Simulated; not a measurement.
# Energy cuts through the bands of bilayer ZrNBr

Two sheets of ZrNBr, cut from the crystal (space group R3̄m), with relaxed atoms (a = 3.654 Å in the plane). On the left, the states along lines of the zone; on the right, cuts at fixed wave vector, each scaled to its own maximum. Calculated with the PBEsol functional (a plane-wave cutoff of 420 eV and 12 × 12 × 1 k-points). Zero is the highest filled state on the path.

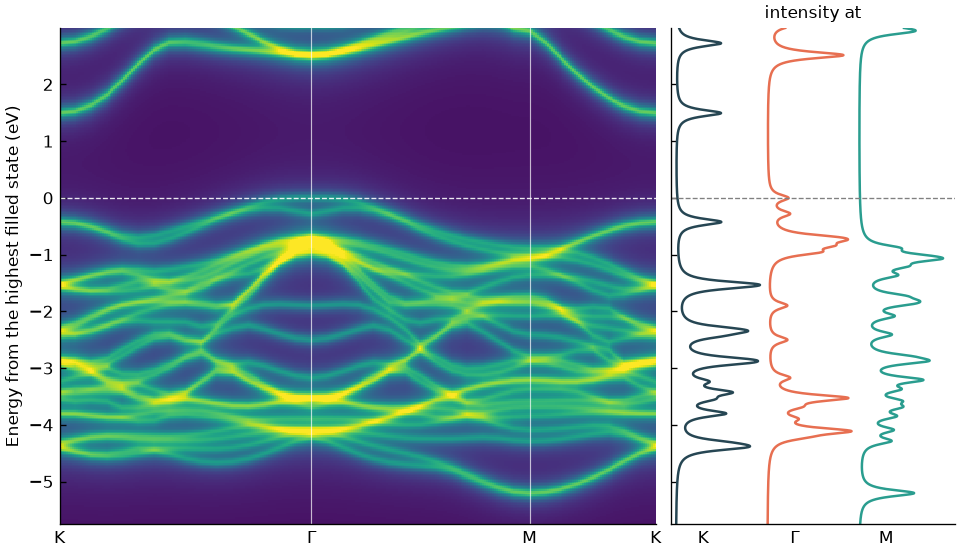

The highest filled state on the path lies at Γ, the lowest empty one at K: an indirect gap of 1.49 eV, with 1.92 eV for the smallest vertical step, at K. Read downwards, the filled peaks at Γ begin at 0.00, −0.28 and −0.73 eV.

For this picture levels are drawn 140 meV wide (full width at half height), and joined by number between the computed points, so a crossing can look like a narrow gap; bright means much weight. Intensities here are pure spectral weight; light polarisation and matrix elements would change them. Photoemission itself sees only the part below zero. Whether ZrNBr takes this crystal structure at room conditions isn't tested here. Gaps from this functional are too small as a rule. Spin–orbit coupling is left out.

The run (SCF, states at listed k-points, fields at the nuclei and DOS, PBEsol, ZrBrN, 12 atoms, k-mesh 12×12×1, cutoff 420 eV) took 14 s on 4 threads of Intel Xeon Platinum 8488C (Sapphire Rapids), shared host.
